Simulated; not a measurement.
# A hop: V_F in KZnF₃

An F vacancy in KZnF₃ (Pm3̄m), in a supercell of 40 atoms with charge +1. A path for an F atom between two relaxed sites was found by the nudged elastic band method with three images, the highest of which climbs to the saddle (PBEsol). Points are images; the line only guides the eye.

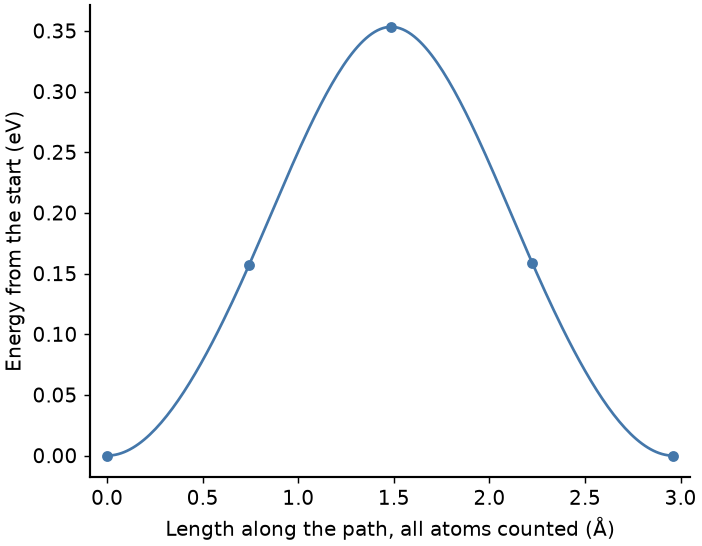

The barrier is 0.35 eV, the same both ways to within 0.01 eV. At the highest image the moving F atom is 1.85 Å from its nearest neighbour, a Zn atom, against 1.98 Å at the start. With an assumed attempt frequency of 10¹³ per second, that means about 3.5 × 10⁸ hops per second at 400 K. Charged cells stand in a uniform background.

Values given without a source come from calculations.

The run (nudged elastic band, PBEsol, K8Zn8F23, 39 atoms, charge +1, k-mesh 1×1×1, cutoff 420 eV) took 2 min on 8 threads of Arm Neoverse N1, shared host.
